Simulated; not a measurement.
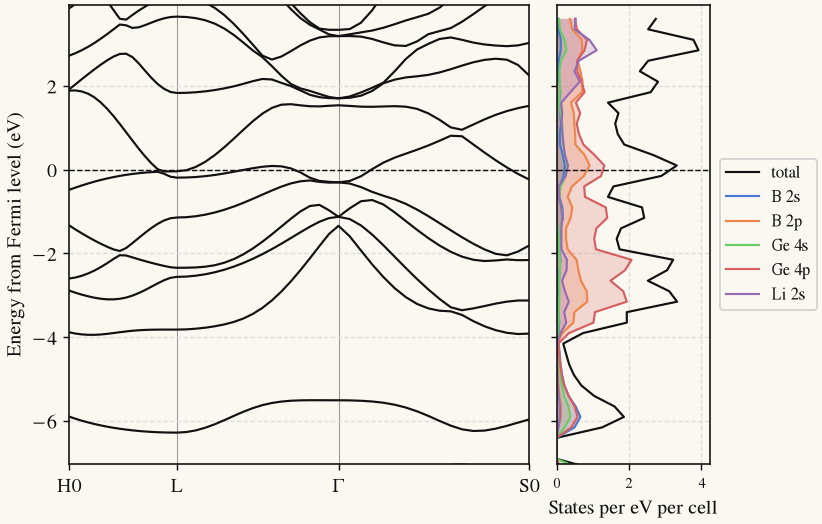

(Drawn from a calculation with the program.)

Band structure and density of states. Energies are counted from the Fermi level. The partial curves are projected on Löwdin-orthogonalised atomic shells.

Input of the run:

```
crystal:
  lattice:
    - [4.511334, 0.0, 0.0]
    - [-2.255667, 3.906937, 0.0]
    - [-2.255667, 1.302312, 6.17644]
  atoms:
    - { symbol: Ge, position: [0.40695, 0.59305, 0.22085] }
    - { symbol: Ge, position: [0.26645, 0.73355, 0.79935] }
    - { symbol: B, position: [0.1244, 0.8756, 0.3732] }
    - { symbol: Li, position: [0.836, 0.164, 0.508] }
    - { symbol: Li, position: [0.7006, 0.2994, 0.1018] }
    - { symbol: Li, position: [0.9967, 0.0033, 0.9901] }
    - { symbol: Li, position: [0.541, 0.459, 0.623] }
  symmetry: { tolerance: 0.0003 }
kpoints:
  mp_grid: { grid: [9, 9, 6], shift: [0, 0, 0] }
  band_path:
    path:
      - [-0.30369445, -0.39261109, -0.19630555]
      - [-0.5, 0.0, 0.0]
      - [0.0, 0.0, 0.0]
      - [-0.34815277, -0.34815277, 0.0]
    npoints: 17
magnetization:
  spin_polarized: false
scf:
  occupations: { method: fermi_dirac, width: 0.1006 }
  lower_state_search: "off"
  max_iter: 200
hamiltonian:
  pseudopotentials: { kind: paw }
  xc: pbe
basis:
  ecutwfc: 420
  fft_grid_basis: typed
output:
  forces: true
  stress: true
  eigenvalues: true
  bader: true
  populations: true
  elf: true
  write_potential: true
  volumetric_format: npy
  dos:
    e_range: [-12, 8]
    de: 0.05
    projected: { site_lists: { B: [B], Ge: [Ge], Li: [Li] } }
checkpoint:
  read: saved_state
```

### Metal, semiconductor or insulator?

A metal: bands cross the Fermi level along this path.

### Which levels at S0 lie nearest to the Fermi level?

At S0 the nearest levels lie 0.24 eV below and 1.53 eV above the Fermi level.

### What is the density of states at the Fermi level?

The density of states at the Fermi level is about 3.1 per eV and cell (mean within 0.25 eV), or 0.44 per atom.

The atoms aren't at rest in this cell (largest force 0.9 eV/Å), so the relaxed material can differ.

The run behind this (7 atoms in its input) needed 2.1 min (wall time) on one thread (processor not recorded). The program was a development build.
